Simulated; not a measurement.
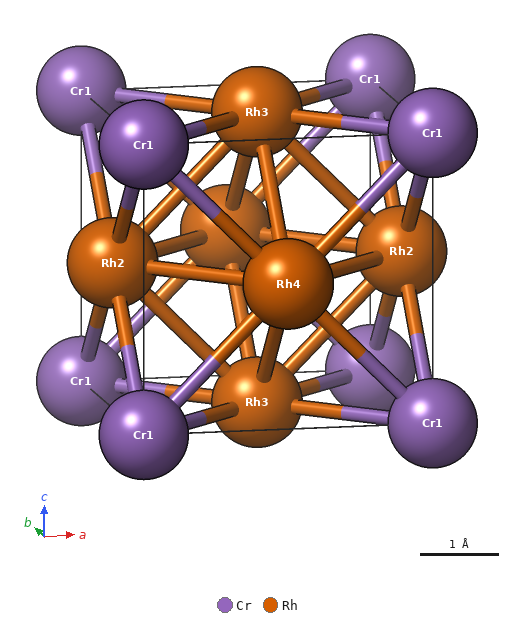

Fig. 1: The structure as given in the input (ball-and-stick view of the cell of the calculation, seen slightly off an axis; atoms are numbered from 1 in the order of the input). Near neighbours in the crystal (not all of them lie inside the picture): Cr has 12 Rh at 2.68 Å; Rh has 4 Cr at 2.68 Å and 8 Rh at 2.68 Å.

**Single-point calculation of CrRh$_{3}$ (part 1 of 2)**

The run: single-point calculation of CrRh$_{3}$ (Pm-3m, 4 atoms in the cell). Method and program: DFT, LDA, PAW with the program's default frozen-core files, scalar-relativistic.

The structure derives from a Materials Project entry. It belongs to a series of runs on one base structure; here: moments marked - in ++-- held at 90 degrees to the others, PAW files. Figures and captions count atoms from 1; the log counts them from 0 in places.

Input file
```yaml
crystal:
  lattice:
    - [3.7905530633, 0.0, 0.0]
    - [0.0, 3.7905530633, 0.0]
    - [0.0, 0.0, 3.7905530633]
  atoms:
    - { symbol: Cr, position: [0.0, 0.0, 0.0], spin: 1.6, spin_axis: [0.0, 0.0, 1.0] }
    - { symbol: Rh, position: [0.0, 0.5, 0.5], spin: 0.2, spin_axis: [0.0, 0.0, 1.0] }
    - { symbol: Rh, position: [0.5, 0.5, 0.0], spin: 0.2, spin_axis: [1.0, 0.0, 0.0] }
    - { symbol: Rh, position: [0.5, 0.0, 0.5], spin: 0.2, spin_axis: [1.0, 0.0, 0.0] }
magnetization:
  noncollinear: true
  spin_locking: { lock_directions: true }
kpoints:
  mp_grid: { grid: [8, 8, 8] }
scf:
  occupations: { method: fermi_dirac, width: 0.05 }
  max_iter: 150
  lower_state_search: "off"
hamiltonian:
  xc: lda
  pseudopotentials: { kind: paw }
output:
  eigenvalues: false
  write_density: true
  write_potential: true
  elf: true
  volumetric_format: npy
```

Run as:
```bash
dft run input.yaml --threads 2 --pin off --max-ram 6144MiB --backend cpu --events-out ev --progress --plain --runs-dir out
```

What the program printed
```
settings of this run that can trade accuracy for cost: output.eigenvalues: false. Do not mix this run's numbers with those of runs without the same settings; the input reference describes each key
Engine: dft, x86_64-unknown-linux-gnu
Pseudopotentials: kind: paw
Pseudopotential: Cr, paw, valence charge 14, recommended cutoff 420 eV (normal), Cr.paw
Pseudopotential: Rh, paw, valence charge 17, recommended cutoff 420 eV (normal), Rh.paw
Functional definition: SPW92
  exchange = slater_x
  correlation = pw_c
Crystal: 4 atoms, lattice volume = 54.464 Å³
Basis set: ecut = 420 eV, 1045 PW (Γ)
Bands: 78, of which v1, the nominal top of the filled ones, is band 65 counted from 1 (64 counted from 0)
Symmetry: 16 space group operations + 16 with time reversal
Moments: of one size on atoms that these operations exchange, one fixing the others by the rotation that the starting moments gave each, and all in one plane where the starting moments lie in one or along one axis (crystal.symmetry.detect: false holds none)
k-points: 75 of 512
Non-local potential: Cr, projectors of the file, l = 0: 3, l = 1: 2, l = 2: 3, l = 3: 1
Non-local potential: Rh, projectors of the file, l = 0: 3, l = 1: 2, l = 2: 2, l = 3: 1
PAW form: soft (Blöchl's): semilocal exchange-correlation on the pseudo side does not see the compensation charge
PAW frozen core: Cr, regenerated for the run's functional, and the local potential with it (the file was generated under x = pbe(κ = 0.804, μ = 0.2195149727645171), c = pbe(β = 0.06672455060314922))
PAW frozen core: Rh, regenerated for the run's functional, and the local potential with it (the file was generated under x = pbe(κ = 0.804, μ = 0.2195149727645171), c = pbe(β = 0.06672455060314922))
PAW one-centre angular grid: Cr, 590 points (default); XC on 64 Gauss nodes
PAW one-centre angular grid: Rh, 590 points (default); XC on 64 Gauss nodes
Initial density: superposition of atomic densities (chi_scale 0.1, normalization cell, long waves kept (reshape's long-wave potential 0.00 eV rms))
Starting moments: Σ|m| = 2.2 μB on 4 of 4 sites
Initial wavefunctions: pseudopotential atomic-orbital guess
Functional: x = slater, c = lda
SCF iter   1: F=-22146.236565 eV  HF=-22163.550051 eV  |F-HF|=1.73e1  |Δ(HF+E_count)|=         —  Δρ=1.76e-1  dr2=2.03e1  dr2_m=1.64e-1  ethr=3.10e-3  |M|=1.24e0 ∫|m|=1.80e0 μB  |m|>n=0.0e0 m-floor=0.0e0 τ_xc=4.5e-19  β_m=0.30  ⟨swp⟩=5.2  Hψ=17192  notcnv=0  defer=9
preconditioner: auto → Kerker (q_TF=auto, 2.810 Å⁻¹)  [metal: Δε(μ)=0.011 eV  Ē_g=4.956 eV  σ=0.050 eV  W_gap=0.06  n_scr=18 (ndim 8)  ℏωp=28.9 eV  f_vac=0.000  D(μ)=3.49/eV (n_scr^D=32)]
spin=Noncollinear: Kerker preconditioning applied to the charge; magnetization (m_x, m_y, m_z) channels mix plain (no charge-response kernel on spin).
SCF iter   2: F=-22152.997979 eV  HF=-22160.851278 eV  |F-HF|=7.85e0  |Δ(HF+E_count)|=    2.70e0  Δρ=1.32e-1  dr2=9.12e0  dr2_m=4.16e-1  ethr=3.10e-3  |M|=7.80e-1 ∫|m|=1.38e0 μB  |m|>n=0.0e0 m-floor=0.0e0 τ_xc=1.6e-19  β_m=0.35  ⟨swp⟩=2.2  Hψ=11109  notcnv=0  defer=101
SCF iter   3: F=-22149.633348 eV  HF=-22160.062580 eV  |F-HF|=1.04e1  |Δ(HF+E_count)|=   7.89e-1  Δρ=1.16e-1  dr2=1.08e1  dr2_m=4.42e-2  ethr=3.10e-3  |M|=1.46e0 ∫|m|=1.74e0 μB  |m|>n=0.0e0 m-floor=0.0e0 τ_xc=1.8e-19  β_m=0.31  ⟨swp⟩=3.1  Hψ=12054  notcnv=0  defer=94
SCF iter   4: F=-22158.491946 eV  HF=-22159.247455 eV  |F-HF|=7.56e-1  |Δ(HF+E_count)|=   8.15e-1  Δρ=3.99e-2  dr2=9.60e-1  dr2_m=1.26e-2  ethr=3.10e-3  |M|=1.09e0 ∫|m|=1.53e0 μB  |m|>n=0.0e0 m-floor=0.0e0 τ_xc=1.1e-19  β_m=0.53  ⟨swp⟩=2.1  Hψ=9817  notcnv=0  defer=67
SCF iter   5: F=-22158.346752 eV  HF=-22159.280502 eV  |F-HF|=9.34e-1  |Δ(HF+E_count)|=   3.30e-2  Δρ=3.58e-2  dr2=9.53e-1  dr2_m=3.01e-2  ethr=1.48e-3  |M|=1.45e0 ∫|m|=1.73e0 μB  |m|>n=0.0e0 m-floor=0.0e0 τ_xc=7.6e-19  β_m=0.59  ⟨swp⟩=2.2  Hψ=7272  notcnv=0  defer=70
SCF iter   6: F=-22158.986096 eV  HF=-22159.250720 eV  |F-HF|=2.65e-1  |Δ(HF+E_count)|=   2.98e-2  Δρ=1.93e-2  dr2=2.79e-1  dr2_m=4.90e-2  ethr=1.47e-3  |M|=1.37e0 ∫|m|=1.79e0 μB  |m|>n=0.0e0 m-floor=0.0e0 τ_xc=1.8e-18  β_m=0.43  ⟨swp⟩=2.1  Hψ=7278  notcnv=0  defer=72
SCF iter   7: F=-22159.227308 eV  HF=-22159.229909 eV  |F-HF|=2.60e-3  |Δ(HF+E_count)|=   2.08e-2  Δρ=2.88e-3  dr2=3.67e-3  dr2_m=1.36e-3  ethr=4.29e-4  |M|=1.33e0 ∫|m|=1.75e0 μB  |m|>n=0.0e0 m-floor=0.0e0 τ_xc=1.7e-19  β_m=0.45  ⟨swp⟩=2.3  Hψ=6710  notcnv=0  defer=78
SCF iter   8: F=-22159.225197 eV  HF=-22159.230588 eV  |F-HF|=5.39e-3  |Δ(HF+E_count)|=   6.78e-4  Δρ=2.82e-3  dr2=5.68e-3  dr2_m=2.75e-4  ethr=5.64e-6  |M|=1.34e0 ∫|m|=1.75e0 μB  |m|>n=0.0e0 m-floor=0.0e0 τ_xc=8.5e-20  β_m=0.45  ⟨swp⟩=1.5  Hψ=6036  notcnv=0  defer=82
SCF iter   9: F=-22159.229469 eV  HF=-22159.230701 eV  |F-HF|=1.23e-3  |Δ(HF+E_count)|=   1.14e-4  Δρ=1.37e-3  dr2=1.32e-3  dr2_m=1.14e-4  ethr=5.64e-6  |M|=1.36e0 ∫|m|=1.77e0 μB  |m|>n=0.0e0 m-floor=0.0e0 τ_xc=2.4e-20  β_m=0.61  ⟨swp⟩=1.0  Hψ=5775  notcnv=0  defer=82
SCF iter  10: F=-22159.230945 eV  HF=-22159.231106 eV  |F-HF|=1.61e-4  |Δ(HF+E_count)|=   4.05e-4  Δρ=5.01e-4  dr2=1.82e-4  dr2_m=1.88e-5  ethr=2.03e-6  |M|=1.37e0 ∫|m|=1.78e0 μB  |m|>n=0.0e0 m-floor=0.0e0 τ_xc=1.6e-20  β_m=0.72  ⟨swp⟩=1.5  Hψ=5850  notcnv=0  defer=82
SCF iter  11: F=-22159.231145 eV  HF=-22159.231302 eV  |F-HF|=1.57e-4  |Δ(HF+E_count)|=   1.96e-4  Δρ=4.49e-4  dr2=1.74e-4  dr2_m=2.70e-6  ethr=2.80e-7  |M|=1.38e0 ∫|m|=1.79e0 μB  |m|>n=0.0e0 m-floor=0.0e0 τ_xc=6.6e-21  β_m=0.57  ⟨swp⟩=2.0  Hψ=7256  notcnv=0  defer=82
SCF iter  12: F=-22159.231237 eV  HF=-22159.231242 eV  |F-HF|=4.25e-6  |Δ(HF+E_count)|=   6.01e-5  Δρ=9.62e-5  dr2=6.64e-6  dr2_m=1.17e-6  ethr=2.68e-7  |M|=1.38e0 ∫|m|=1.79e0 μB  |m|>n=0.0e0 m-floor=0.0e0 τ_xc=3.6e-21  β_m=0.59  ⟨swp⟩=1.8  Hψ=6266  notcnv=0  defer=82
SCF iter  13: F=-22159.231251 eV  HF=-22159.231252 eV  |F-HF|=7.17e-7  |Δ(HF+E_count)|=   1.03e-5  Δρ=4.80e-5  dr2=1.48e-6  dr2_m=2.57e-7  ethr=1.02e-8  |M|=1.38e0 ∫|m|=1.79e0 μB  |m|>n=0.0e0 m-floor=0.0e0 τ_xc=9.7e-22  β_m=0.79  ⟨swp⟩=1.7  Hψ=6001  notcnv=0  defer=82
SCF iter  14: F=-22159.231281 eV  HF=-22159.231281 eV  |F-HF|=9.69e-8  |Δ(HF+E_count)|=   2.93e-5  Δρ=3.11e-5  dr2=1.76e-7  dr2_m=1.48e-7  ethr=2.27e-9  |M|=1.38e0 ∫|m|=1.79e0 μB  |m|>n=0.0e0 m-floor=0.0e0 τ_xc=7.2e-22  β_m=0.67  ⟨swp⟩=2.0  Hψ=8101  notcnv=0  defer=82
SCF iter  15: F=-22159.231253 eV  HF=-22159.231253 eV  |F-HF|=7.66e-8  |Δ(HF+E_count)|=   2.86e-5  Δρ=1.71e-5  dr2=1.01e-7  dr2_m=4.19e-8  ethr=1.54e-10  |M|=1.38e0 ∫|m|=1.79e0 μB  |m|>n=0.0e0 m-floor=0.0e0 τ_xc=1.6e-21  β_m=0.60  ⟨swp⟩=2.0  Hψ=10964  notcnv=0
SCF iter  16: F=-22159.231257 eV  HF=-22159.231258 eV  |F-HF|=6.71e-8  |Δ(HF+E_count)|=   4.94e-6  Δρ=2.53e-5  dr2=8.57e-8  dr2_m=8.15e-8  ethr=1.54e-10  |M|=1.38e0 ∫|m|=1.79e0 μB  |m|>n=0.0e0 m-floor=0.0e0 τ_xc=2.7e-21  ⟨swp⟩=2.0  Hψ=9962  notcnv=0
Constraint outer step 1 at iter 16: max|Δm| = 4.12e-2 μB  λ_eff = 1.000 eV/μB²  [c0 t8: gradient δμ = -8.249e-2 eV/μB]
Mixer restart at iter 16: flushing history
SCF iter  17: F=-22159.242016 eV  HF=-22159.239491 eV  |F-HF|=2.52e-3  |Δ(HF+E_count)|=         —  Δρ=9.19e-3  dr2=4.35e-4  dr2_m=1.05e-2  ethr=1.32e-10  |M|=1.53e0 ∫|m|=1.75e0 μB  |m|>n=0.0e0 m-floor=0.0e0 τ_xc=6.0e-21  β_m=0.60  ⟨swp⟩=5.2  Hψ=20161  notcnv=0  defer=82
SCF iter  18: F=-22159.213747 eV  HF=-22159.221040 eV  |F-HF|=7.29e-3  |Δ(HF+E_count)|=   1.85e-2  Δρ=3.22e-3  dr2=7.84e-3  dr2_m=1.21e-3  ethr=6.69e-7  |M|=1.39e0 ∫|m|=1.74e0 μB  |m|>n=0.0e0 m-floor=0.0e0 τ_xc=7.0e-21  β_m=0.08  ⟨swp⟩=2.0  Hψ=9578  notcnv=0  defer=82
SCF iter  19: F=-22159.218819 eV  HF=-22159.221017 eV  |F-HF|=2.20e-3  |Δ(HF+E_count)|=   2.29e-5  Δρ=2.58e-3  dr2=2.50e-3  dr2_m=8.32e-4  ethr=6.69e-7  |M|=1.40e0 ∫|m|=1.74e0 μB  |m|>n=0.0e0 m-floor=0.0e0 τ_xc=5.4e-21  β_m=0.13  ⟨swp⟩=1.9  Hψ=6390  notcnv=0  defer=82
SCF iter  20: F=-22159.221435 eV  HF=-22159.221364 eV  |F-HF|=7.16e-5  |Δ(HF+E_count)|=   3.47e-4  Δρ=1.77e-3  dr2=4.01e-5  dr2_m=3.89e-4  ethr=6.69e-7  |M|=1.41e0 ∫|m|=1.74e0 μB  |m|>n=0.0e0 m-floor=0.0e0 τ_xc=1.5e-21  β_m=0.47  ⟨swp⟩=2.0  Hψ=6912  notcnv=0  defer=82
SCF iter  21: F=-22159.222684 eV  HF=-22159.222806 eV  |F-HF|=1.22e-4  |Δ(HF+E_count)|=   1.44e-3  Δρ=7.46e-4  dr2=1.40e-4  dr2_m=7.09e-5  ethr=6.17e-8  |M|=1.43e0 ∫|m|=1.73e0 μB  |m|>n=0.0e0 m-floor=0.0e0 τ_xc=1.1e-20  β_m=0.43  ⟨swp⟩=2.0  Hψ=8311  notcnv=0  defer=82
SCF iter  22: F=-22159.222696 eV  HF=-22159.222695 eV  |F-HF|=7.25e-7  |Δ(HF+E_count)|=   1.11e-4  Δρ=2.88e-4  dr2=4.02e-6  dr2_m=1.89e-5  ethr=6.17e-8  |M|=1.42e0 ∫|m|=1.73e0 μB  |m|>n=0.0e0 m-floor=0.0e0 τ_xc=2.7e-20  ⟨swp⟩=2.0  Hψ=8396  notcnv=0  defer=82
Constraint outer step 2 at iter 22: max|Δm| = 1.06e-2 μB  λ_eff = 1.000 eV/μB²  [c0 t5: secant δμ = -2.847e-2 eV/μB]
Mixer restart at iter 22: flushing history
SCF iter  23: F=-22159.223884 eV  HF=-22159.223605 eV  |F-HF|=2.79e-4  |Δ(HF+E_count)|=         —  Δρ=3.17e-3  dr2=8.02e-5  dr2_m=1.29e-3  ethr=6.19e-9  |M|=1.48e0 ∫|m|=1.72e0 μB  |m|>n=0.0e0 m-floor=0.0e0 τ_xc=5.7e-20  β_m=0.84  ⟨swp⟩=3.0  Hψ=13060  notcnv=0  defer=82
SCF iter  24: F=-22159.214761 eV  HF=-22159.217441 eV  |F-HF|=2.68e-3  |Δ(HF+E_count)|=   6.16e-3  Δρ=2.51e-3  dr2=3.04e-3  dr2_m=9.98e-4  ethr=1.23e-7  |M|=1.41e0 ∫|m|=1.71e0 μB  |m|>n=0.0e0 m-floor=0.0e0 τ_xc=1.2e-19  β_m=0.42  ⟨swp⟩=2.7  Hψ=9698  notcnv=0  defer=82  recentre
SCF iter  25: F=-22159.217635 eV  HF=-22159.220868 eV  |F-HF|=3.23e-3  |Δ(HF+E_count)|=   3.43e-3  Δρ=2.09e-3  dr2=3.38e-3  dr2_m=1.82e-4  ethr=1.23e-7  |M|=1.46e0 ∫|m|=1.72e0 μB  |m|>n=0.0e0 m-floor=0.0e0 τ_xc=6.8e-20  β_m=0.42  ⟨swp⟩=2.4  Hψ=10378  notcnv=0  defer=82
SCF iter  26: F=-22159.219413 eV  HF=-22159.219481 eV  |F-HF|=6.82e-5  |Δ(HF+E_count)|=   1.39e-3  Δρ=5.71e-4  dr2=7.96e-5  dr2_m=4.54e-5  ethr=1.23e-7  |M|=1.44e0 ∫|m|=1.71e0 μB  |m|>n=0.0e0 m-floor=0.0e0 τ_xc=2.7e-20  β_m=0.55  ⟨swp⟩=2.0  Hψ=10281  notcnv=0  defer=82
SCF iter  27: F=-22159.219565 eV  HF=-22159.219547 eV  |F-HF|=1.73e-5  |Δ(HF+E_count)|=   6.59e-5  Δρ=7.10e-4  dr2=4.81e-7  dr2_m=7.85e-5  ethr=1.22e-7  |M|=1.44e0 ∫|m|=1.71e0 μB  |m|>n=0.0e0 m-floor=0.0e0 τ_xc=6.3e-20  β_m=0.36  ⟨swp⟩=1.7  Hψ=6295  notcnv=0  defer=82
SCF iter  28: F=-22159.219322 eV  HF=-22159.219322 eV  |F-HF|=1.30e-7  |Δ(HF+E_count)|=   2.25e-4  Δρ=7.81e-5  dr2=1.31e-7  dr2_m=8.34e-7  ethr=7.40e-10  |M|=1.43e0 ∫|m|=1.71e0 μB  |m|>n=0.0e0 m-floor=0.0e0 τ_xc=5.4e-21  β_m=0.53  ⟨swp⟩=2.9  Hψ=10903  notcnv=0  defer=82
iter 29 did not close the SCF: its close was put off for a magnetic moment that had not settled (scf_convergence_deferred on its scf_iter line)
SCF iter  29: F=-22159.219312 eV  HF=-22159.219312 eV  |F-HF|=2.75e-8  |Δ(HF+E_count)|=   1.04e-5  Δρ=1.69e-5  dr2=6.15e-8  dr2_m=3.58e-8  ethr=1.54e-10  |M|=1.43e0 ∫|m|=1.70e0 μB  |m|>n=0.0e0 m-floor=0.0e0 τ_xc=7.5e-21  β_m=0.69  ⟨swp⟩=2.9  Hψ=12551  notcnv=0
SCF iter  30: F=-22159.219313 eV  HF=-22159.219313 eV  |F-HF|=2.63e-8  |Δ(HF+E_count)|=   1.15e-6  Δρ=6.75e-6  dr2=2.96e-8  dr2_m=4.63e-9  ethr=9.47e-11  |M|=1.43e0 ∫|m|=1.70e0 μB  |m|>n=0.0e0 m-floor=0.0e0 τ_xc=7.6e-21  ⟨swp⟩=1.0  Hψ=14175  notcnv=0
SCF 1 converged in 30 iterations: F = -22159.219313 eV  dr2 = 2.96e-8
  greatest PAW one-centre occupation: 1.000 electrons in one spin orbital (limit 2), on the Cr atom at site 0 (counted from 0), in its partial waves of l = 0
SCF converged after 30 iterations
Stability not checked: this state was not tested for a lower state beside it, because a magnetisation constraint still acts at the end of the SCF (magnetization_constraint; see scf.lower_state_search)
Magnetization: |M| = 1.4325 μB,  M = (-0.0005, +0.0000, +1.4325) μB
Absolute magnetization: 1.7016 μB (∫|m|, with the PAW one-centre terms)
  site 0: m = (-0.0007, +0.0000, +1.3952) μB, |m| = 1.3952 μB  (R = 1.11 Å)
  site 1: m = (+0.0001, -0.0000, -0.0001) μB, |m| = 0.0001 μB  (R = 1.11 Å)
  site 2: m = (+0.0001, -0.0000, -0.0001) μB, |m| = 0.0001 μB  (R = 1.11 Å)
```

Run time: the run behind this (4 atoms in its input) took 45 s on 2 threads of Intel Xeon Platinum 8581C (Emerald Rapids), with a peak memory of 0.78 GiB. The host was shared, and the program was a development build.
